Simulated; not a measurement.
## Si4H11ClF2: geometry relaxation (part 1 of 2)

System: Si4H11ClF2.
Method: RKS PBE0-D4/def2-TZVP.

The geometry is a transition state displaced along its imaginary mode. The reaction was set up to form Si1–Cl7, H6–F9 and Si2–H8 and to break Si1–Si2, H6–Cl7 and H8–F9 (atoms counted from 1 in the order of the input); sticks are drawn by distance alone. Figures and captions count atoms from 1; the log counts them from 0 in places.

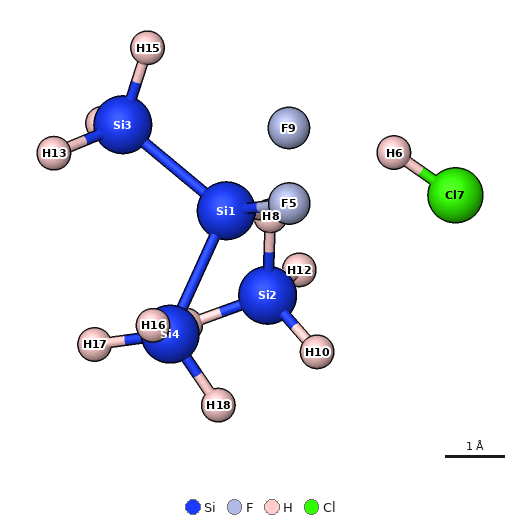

**Figure 1.** The starting structure (ball-and-stick view, seen at a tilt; atoms are numbered from 1 in the order of the input). Bond lengths as drawn: Cl–H 1.31 Å, F–Si 1.59 Å, H–Si 1.47 to 1.68 Å and Si–Si 2.33 to 2.42 Å.

Summary:

| quantity | value |
| --- | --- |
| outcome | converged |
| total energy | −49630.5030 eV |
| mean-field energy | −49630.0712 eV |
| dispersion energy | −0.4319 eV |
| SCF solution under orbital rotations | stable |
| largest force (length of the vector) at the end | 0.003 eV/Å |
| dipole moment | 2.23 D |
| hardware | 4 CPU threads and a GPU, shared host |
| wall time | 2.9 min (CPU time 4.1 min) |
| peak memory | 0.99 GiB |

The input:
```yaml
crystal:
  periodic: [false, false, false]
  atoms:
    - {symbol: Si, position_ang: [0.016818, 0.155832, -0.707845]}
    - {symbol: Si, position_ang: [-0.181122, 0.339262, 1.971292]}
    - {symbol: Si, position_ang: [1.612497, -1.317559, -1.552266]}
    - {symbol: Si, position_ang: [-2.009945, -1.131393, -0.396586]}
    - {symbol: F, position_ang: [-0.601225, 1.359643, -1.544685]}
    - {symbol: H, position_ang: [1.062224, 3.057846, 0.208775]}
    - {symbol: Cl, position_ang: [0.440476, 3.921054, 0.975157]}
    - {symbol: H, position_ang: [0.632669, 0.721448, 0.752912]}
    - {symbol: F, position_ang: [1.586022, 1.388319, -0.411645]}
    - {symbol: H, position_ang: [-1.474563, 1.053319, 2.007983]}
    - {symbol: H, position_ang: [-0.388672, -1.148498, 2.060660]}
    - {symbol: H, position_ang: [0.798662, 0.817599, 2.959269]}
    - {symbol: H, position_ang: [0.935634, -2.489029, -2.187966]}
    - {symbol: H, position_ang: [2.421538, -1.805211, -0.409305]}
    - {symbol: H, position_ang: [2.432497, -0.591708, -2.539928]}
    - {symbol: H, position_ang: [-2.603995, -1.235657, -1.765679]}
    - {symbol: H, position_ang: [-1.641443, -2.510759, 0.048882]}
    - {symbol: H, position_ang: [-3.037875, -0.584406, 0.530874]}
basis:
  gaussian: {orbitals: def2-TZVP}
hamiltonian: {xc: pbe0, dispersion: d4}
relax: {f_tol: 0.005, max_steps: 200}
```

Launched with:
```bash
dft run in.yaml --threads 4 --pin off --events-out ev --progress --plain --max-ram 66560MiB --backend cuda --devices 0, --max-vram 37GiB
```

The program's output:
```
Functional definition: PBE0
  name "PBE0"
  cite "Adamo & Barone, J. Chem. Phys. 110, 6158 (1999) doi:10.1063/1.478522"
  cite "Perdew, Burke & Ernzerhof, Phys. Rev. Lett. 77, 3865 (1996) doi:10.1103/PhysRevLett.77.3865"
  parent pbe
  parameter a = 0.25
  parameter kappa = 0.804
  parameter beta = 0.06672455060314922
  exchange = (1 - a)*pbe_x(kappa = kappa, mu = beta*pi^2/3) + a*exact_x
  correlation = pbe_c(beta = beta)
2136 factors; their error is unknown
mean field evaluation 1: about -49624.0520 eV, gradient 4.6e1 eV
mean field evaluation 2: about -49616.1917 eV, gradient 8.7e1 eV
mean field evaluation 4: about -49627.3514 eV, gradient 4.8e0 eV
mean field evaluation 8: about -49627.3857 eV, gradient 4.7e-2 eV
mean field evaluation 16: about -49627.5760 eV, gradient 7.1e-5 eV
mean field -49627.57604170 eV, -1823.7797807534 hartree, gradient 7.1e-5 eV, S^2 0.000000; 0 other end points of the search recorded, 0 dependent functions left out
the calculation of the forces begins
reference -49627.57608963 eV, -1823.7797825146 hartree; 51, 51 occupied and 262, 262 virtual orbitals, 2136 factors
relax step   1: F+E_penalty+E_count = -49628.05385335 eV  Δ(F+E_penalty+E_count) = +0.000e0 eV  max|allowed force component| = 1.126e0 eV/Å  Δτ_max = 0.0000 Å  (28 SCF iters, accepted)
these checks for a lower state are left out or cut short: starts, cluster_reference, orbital_swaps, neighbouring_geometries, increment
2136 factors; their error is unknown
mean field -49627.94480887 eV, -1823.7933326967 hartree, gradient 2.6e-5 eV, S^2 0.000000; 0 other end points of the search recorded, 0 dependent functions left out
[... from here on the field's lines of each further geometry are left out, up to the last ...]
relax step   2: F+E_penalty+E_count = -49628.42703443 eV  Δ(F+E_penalty+E_count) = -3.732e-1 eV  max|allowed force component| = 1.434e0 eV/Å  Δτ_max = 0.1944 Å  (32 SCF iters, accepted)
relax step   3: F+E_penalty+E_count = -49628.92134403 eV  Δ(F+E_penalty+E_count) = -4.943e-1 eV  max|allowed force component| = 1.336e0 eV/Å  Δτ_max = 0.1999 Å  (35 SCF iters, accepted)
relax step   4: F+E_penalty+E_count = -49629.23838442 eV  Δ(F+E_penalty+E_count) = -3.170e-1 eV  max|allowed force component| = 1.196e0 eV/Å  Δτ_max = 0.1950 Å  (31 SCF iters, accepted)
relax step   5: F+E_penalty+E_count = -49629.56384554 eV  Δ(F+E_penalty+E_count) = -3.255e-1 eV  max|allowed force component| = 7.151e-1 eV/Å  Δτ_max = 0.1933 Å  (30 SCF iters, accepted)
relax step   6: F+E_penalty+E_count = -49629.84841010 eV  Δ(F+E_penalty+E_count) = -2.846e-1 eV  max|allowed force component| = 7.159e-1 eV/Å  Δτ_max = 0.1958 Å  (29 SCF iters, accepted)
relax step   7: F+E_penalty+E_count = -49630.06493809 eV  Δ(F+E_penalty+E_count) = -2.165e-1 eV  max|allowed force component| = 5.840e-1 eV/Å  Δτ_max = 0.1950 Å  (30 SCF iters, accepted)
relax step   8: F+E_penalty+E_count = -49630.23559439 eV  Δ(F+E_penalty+E_count) = -1.707e-1 eV  max|allowed force component| = 3.897e-1 eV/Å  Δτ_max = 0.2000 Å  (29 SCF iters, accepted)
relax step   9: F+E_penalty+E_count = -49630.35774295 eV  Δ(F+E_penalty+E_count) = -1.221e-1 eV  max|allowed force component| = 2.070e-1 eV/Å  Δτ_max = 0.1944 Å  (29 SCF iters, accepted)
relax step  10: F+E_penalty+E_count = -49630.41930870 eV  Δ(F+E_penalty+E_count) = -6.157e-2 eV  max|allowed force component| = 1.430e-1 eV/Å  Δτ_max = 0.1998 Å  (30 SCF iters, accepted)
relax step  11: F+E_penalty+E_count = -49630.43103841 eV  Δ(F+E_penalty+E_count) = -1.173e-2 eV  max|allowed force component| = 2.777e-1 eV/Å  Δτ_max = 0.1917 Å  (29 SCF iters, accepted)
relax step  12: F+E_penalty+E_count = -49630.45697430 eV  Δ(F+E_penalty+E_count) = -2.594e-2 eV  max|allowed force component| = 2.540e-1 eV/Å  Δτ_max = 0.1397 Å  (29 SCF iters, accepted)
relax step  13: F+E_penalty+E_count = -49630.46977521 eV  Δ(F+E_penalty+E_count) = -1.280e-2 eV  max|allowed force component| = 9.066e-2 eV/Å  Δτ_max = 0.1604 Å  (29 SCF iters, accepted)
relax step  14: F+E_penalty+E_count = -49630.47346950 eV  Δ(F+E_penalty+E_count) = -3.694e-3 eV  max|allowed force component| = 1.138e-1 eV/Å  Δτ_max = 0.0839 Å  (29 SCF iters, accepted)
relax step  15: F+E_penalty+E_count = -49630.47577985 eV  Δ(F+E_penalty+E_count) = -2.310e-3 eV  max|allowed force component| = 1.354e-1 eV/Å  Δτ_max = 0.0689 Å  (29 SCF iters, accepted)
relax step  16: F+E_penalty+E_count = -49630.47786723 eV  Δ(F+E_penalty+E_count) = -2.087e-3 eV  max|allowed force component| = 9.005e-2 eV/Å  Δτ_max = 0.0829 Å  (29 SCF iters, accepted)
relax step  17: F+E_penalty+E_count = -49630.47887565 eV  Δ(F+E_penalty+E_count) = -1.008e-3 eV  max|allowed force component| = 4.041e-2 eV/Å  Δτ_max = 0.0293 Å  (30 SCF iters, accepted)
relax step  18: F+E_penalty+E_count = -49630.47960089 eV  Δ(F+E_penalty+E_count) = -7.252e-4 eV  max|allowed force component| = 8.668e-2 eV/Å  Δτ_max = 0.0751 Å  (29 SCF iters, accepted)
relax step  19: F+E_penalty+E_count = -49630.48086790 eV  Δ(F+E_penalty+E_count) = -1.267e-3 eV  max|allowed force component| = 5.846e-2 eV/Å  Δτ_max = 0.0569 Å  (29 SCF iters, accepted)
relax step  20: F+E_penalty+E_count = -49630.48172349 eV  Δ(F+E_penalty+E_count) = -8.556e-4 eV  max|allowed force component| = 4.479e-2 eV/Å  Δτ_max = 0.0398 Å  (30 SCF iters, accepted)
relax step  21: F+E_penalty+E_count = -49630.48305411 eV  Δ(F+E_penalty+E_count) = -1.331e-3 eV  max|allowed force component| = 7.738e-2 eV/Å  Δτ_max = 0.0665 Å  (29 SCF iters, accepted)
relax step  22: F+E_penalty+E_count = -49630.48436355 eV  Δ(F+E_penalty+E_count) = -1.309e-3 eV  max|allowed force component| = 1.239e-1 eV/Å  Δτ_max = 0.1279 Å  (28 SCF iters, accepted)
relax step  23: F+E_penalty+E_count = -49630.48562125 eV  Δ(F+E_penalty+E_count) = -1.258e-3 eV  max|allowed force component| = 9.586e-2 eV/Å  Δτ_max = 0.0311 Å  (30 SCF iters, accepted)
relax step  24: F+E_penalty+E_count = -49630.48824831 eV  Δ(F+E_penalty+E_count) = -2.627e-3 eV  max|allowed force component| = 5.575e-2 eV/Å  Δτ_max = 0.0623 Å  (29 SCF iters, accepted)
relax step  25: F+E_penalty+E_count = -49630.49001416 eV  Δ(F+E_penalty+E_count) = -1.766e-3 eV  max|allowed force component| = 6.724e-2 eV/Å  Δτ_max = 0.1530 Å  (29 SCF iters, accepted)
relax step  26: F+E_penalty+E_count = -49630.49087460 eV  Δ(F+E_penalty+E_count) = -8.604e-4 eV  max|allowed force component| = 4.549e-2 eV/Å  Δτ_max = 0.0180 Å  (30 SCF iters, accepted)
relax step  27: F+E_penalty+E_count = -49630.49142289 eV  Δ(F+E_penalty+E_count) = -5.483e-4 eV  max|allowed force component| = 3.421e-2 eV/Å  Δτ_max = 0.0157 Å  (30 SCF iters, accepted)
relax step  28: F+E_penalty+E_count = -49630.49146451 eV  Δ(F+E_penalty+E_count) = -4.162e-5 eV  max|allowed force component| = 2.818e-2 eV/Å  Δτ_max = 0.0057 Å  (23 SCF iters, accepted)
relax step  29: F+E_penalty+E_count = -49630.49205903 eV  Δ(F+E_penalty+E_count) = -5.945e-4 eV  max|allowed force component| = 1.795e-2 eV/Å  Δτ_max = 0.0632 Å  (29 SCF iters, accepted)
relax step  30: F+E_penalty+E_count = -49630.49246236 eV  Δ(F+E_penalty+E_count) = -4.033e-4 eV  max|allowed force component| = 3.737e-2 eV/Å  Δτ_max = 0.0653 Å  (29 SCF iters, accepted)
relax step  31: F+E_penalty+E_count = -49630.49300381 eV  Δ(F+E_penalty+E_count) = -5.415e-4 eV  max|allowed force component| = 5.791e-2 eV/Å  Δτ_max = 0.1056 Å  (29 SCF iters, accepted)
relax step  32: F+E_penalty+E_count = -49630.49362963 eV  Δ(F+E_penalty+E_count) = -6.258e-4 eV  max|allowed force component| = 7.204e-2 eV/Å  Δτ_max = 0.0475 Å  (29 SCF iters, accepted)
relax step  33: F+E_penalty+E_count = -49630.49373410 eV  Δ(F+E_penalty+E_count) = -1.045e-4 eV  max|allowed force component| = 1.424e-1 eV/Å  Δτ_max = 0.1204 Å  (29 SCF iters, accepted)
relax step  34: F+E_penalty+E_count = -49630.49512082 eV  Δ(F+E_penalty+E_count) = -1.387e-3 eV  max|allowed force component| = 1.125e-1 eV/Å  Δτ_max = 0.0201 Å  (30 SCF iters, accepted)
relax step  35: F+E_penalty+E_count = -49630.49611719 eV  Δ(F+E_penalty+E_count) = -9.964e-4 eV  max|allowed force component| = 8.517e-2 eV/Å  Δτ_max = 0.0377 Å  (30 SCF iters, accepted)
relax step  36: F+E_penalty+E_count = -49630.49740254 eV  Δ(F+E_penalty+E_count) = -1.285e-3 eV  max|allowed force component| = 4.323e-2 eV/Å  Δτ_max = 0.0417 Å  (29 SCF iters, accepted)
relax step  37: F+E_penalty+E_count = -49630.49880705 eV  Δ(F+E_penalty+E_count) = -1.405e-3 eV  max|allowed force component| = 6.229e-2 eV/Å  Δτ_max = 0.0871 Å  (29 SCF iters, accepted)
relax step  38: F+E_penalty+E_count = -49630.49948190 eV  Δ(F+E_penalty+E_count) = -6.748e-4 eV  max|allowed force component| = 8.355e-2 eV/Å  Δτ_max = 0.0945 Å  (29 SCF iters, accepted)
relax step  39: F+E_penalty+E_count = -49630.50015510 eV  Δ(F+E_penalty+E_count) = -6.732e-4 eV  max|allowed force component| = 6.185e-2 eV/Å  Δτ_max = 0.0083 Å  (24 SCF iters, accepted)
relax step  40: F+E_penalty+E_count = -49630.50087049 eV  Δ(F+E_penalty+E_count) = -7.154e-4 eV  max|allowed force component| = 1.297e-2 eV/Å  Δτ_max = 0.0273 Å  (29 SCF iters, accepted)
relax step  41: F+E_penalty+E_count = -49630.50150142 eV  Δ(F+E_penalty+E_count) = -6.309e-4 eV  max|allowed force component| = 1.688e-2 eV/Å  Δτ_max = 0.0622 Å  (29 SCF iters, accepted)
relax step  42: F+E_penalty+E_count = -49630.50058719 eV  Δ(F+E_penalty+E_count) = +9.142e-4 eV  max|allowed force component| = 9.727e-2 eV/Å  Δτ_max = 0.1503 Å  (28 SCF iters, rejected (line search))
relax step  43: F+E_penalty+E_count = -49630.50210661 eV  Δ(F+E_penalty+E_count) = -6.052e-4 eV  max|allowed force component| = 2.203e-2 eV/Å  Δτ_max = 0.0733 Å  (29 SCF iters, accepted)
relax step  44: F+E_penalty+E_count = -49630.50226428 eV  Δ(F+E_penalty+E_count) = -1.577e-4 eV  max|allowed force component| = 2.655e-2 eV/Å  Δτ_max = 0.0450 Å  (30 SCF iters, accepted)
relax step  45: F+E_penalty+E_count = -49630.50227976 eV  Δ(F+E_penalty+E_count) = -1.547e-5 eV  max|allowed force component| = 3.194e-2 eV/Å  Δτ_max = 0.0356 Å  (29 SCF iters, accepted)
relax step  46: F+E_penalty+E_count = -49630.50255886 eV  Δ(F+E_penalty+E_count) = -2.791e-4 eV  max|allowed force component| = 1.731e-2 eV/Å  Δτ_max = 0.0221 Å  (29 SCF iters, accepted)
relax step  47: F+E_penalty+E_count = -49630.50265140 eV  Δ(F+E_penalty+E_count) = -9.254e-5 eV  max|allowed force component| = 1.309e-2 eV/Å  Δτ_max = 0.0123 Å  (24 SCF iters, accepted)
relax step  48: F+E_penalty+E_count = -49630.50272048 eV  Δ(F+E_penalty+E_count) = -6.908e-5 eV  max|allowed force component| = 1.198e-2 eV/Å  Δτ_max = 0.0216 Å  (30 SCF iters, accepted)
relax step  49: F+E_penalty+E_count = -49630.50277750 eV  Δ(F+E_penalty+E_count) = -5.702e-5 eV  max|allowed force component| = 1.292e-2 eV/Å  Δτ_max = 0.0272 Å  (30 SCF iters, accepted)
relax step  50: F+E_penalty+E_count = -49630.50283151 eV  Δ(F+E_penalty+E_count) = -5.401e-5 eV  max|allowed force component| = 1.122e-2 eV/Å  Δτ_max = 0.0315 Å  (30 SCF iters, accepted)
relax step  51: F+E_penalty+E_count = -49630.50286496 eV  Δ(F+E_penalty+E_count) = -3.345e-5 eV  max|allowed force component| = 1.128e-2 eV/Å  Δτ_max = 0.0132 Å  (24 SCF iters, accepted)
relax step  52: F+E_penalty+E_count = -49630.50289184 eV  Δ(F+E_penalty+E_count) = -2.689e-5 eV  max|allowed force component| = 8.749e-3 eV/Å  Δτ_max = 0.0076 Å  (23 SCF iters, accepted)
relax step  53: F+E_penalty+E_count = -49630.50291595 eV  Δ(F+E_penalty+E_count) = -2.411e-5 eV  max|allowed force component| = 6.270e-3 eV/Å  Δτ_max = 0.0105 Å  (24 SCF iters, accepted)
relax step  54: F+E_penalty+E_count = -49630.50289418 eV  Δ(F+E_penalty+E_count) = +2.178e-5 eV  max|allowed force component| = 1.512e-2 eV/Å  Δτ_max = 0.0283 Å  (30 SCF iters, rejected (line search))
relax step  55: F+E_penalty+E_count = -49630.50294539 eV  Δ(F+E_penalty+E_count) = -2.944e-5 eV  max|allowed force component| = 3.322e-3 eV/Å  Δτ_max = 0.0139 Å  (29 SCF iters, accepted)
relax step  56: F+E_penalty+E_count = -49630.50295291 eV  Δ(F+E_penalty+E_count) = -7.521e-6 eV  max|allowed force component| = 9.618e-3 eV/Å  Δτ_max = 0.0161 Å  (29 SCF iters, accepted)
relax step  57: F+E_penalty+E_count = -49630.50296092 eV  Δ(F+E_penalty+E_count) = -8.005e-6 eV  max|allowed force component| = 6.847e-3 eV/Å  Δτ_max = 0.0087 Å  (24 SCF iters, accepted)
the calculation of the forces begins
reference -49630.07115493 eV, -1823.8714744733 hartree; 51, 51 occupied and 262, 262 virtual orbitals, 2136 factors
relax step  58: F+E_penalty+E_count = -49630.50297063 eV  Δ(F+E_penalty+E_count) = -9.711e-6 eV  max|allowed force component| = 2.424e-3 eV/Å  Δτ_max = 0.0060 Å  (23 SCF iters, accepted)
2136 factors; their error is unknown
mean field evaluation 416: about -49629.8800 eV, gradient 3.0e-1 eV
```

Hardware used: one NVIDIA H100 GPU, with 4 threads of AMD EPYC 7R13. The machine and GPU were shared, and the program was a development build.
